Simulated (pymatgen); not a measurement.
# X-ray and neutron powder patterns of SiO₂

SiO₂, cubic, space group Im3̄m (No. 229), with a = 9.883 Å (computed by DFT). Both patterns were computed from this one structure by kinematic theory, for Cu Kα₁ radiation (1.5406 Å) and neutrons of 1.594 Å (nuclear scattering alone). The axis Q = 4π sin θ/λ doesn’t depend on the wavelength, so lines of the same planes stand at the same place.

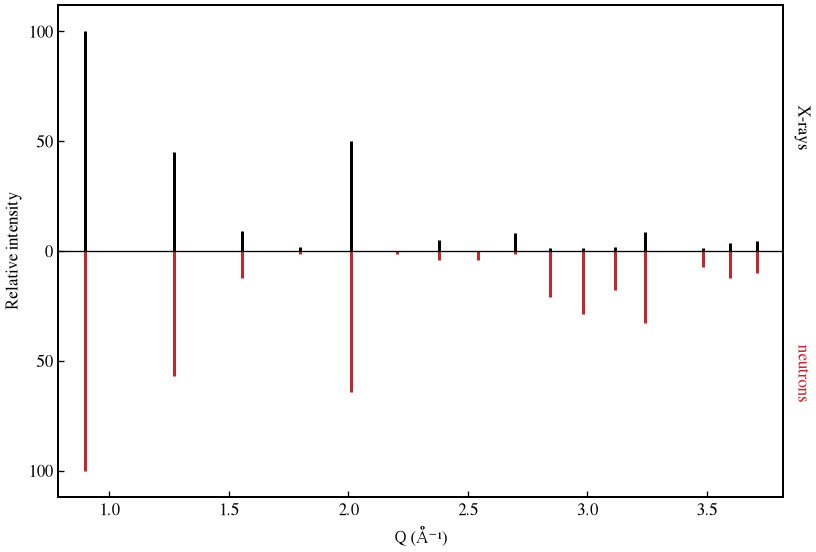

(110), at d = 6.988 Å, is the strongest line with both in the range shown. (332) goes from 1 % with X-rays to 29 % with neutrons. X-rays scatter from electrons, so Si with 14 of them outweighs O with 8, and the atoms' scattering falls off towards high Q. Neutrons scatter from nuclei, without such a fall-off, and with scattering lengths that have nothing to do with the number of electrons: 4.1 fm for Si and 5.8 fm for O. Both patterns are scaled to their strongest line in the range shown; lines under about 1 % are missing. SiO₂ normally takes another structure (P3₁21).

What the underlying runs cost (pymatgen, SiO2), all on 1 thread of Arm Neoverse N1, shared host:

| run | wall time |
| --- | --- |
| X-ray powder pattern | 2.2 s |
| neutron powder pattern | 2.4 s |
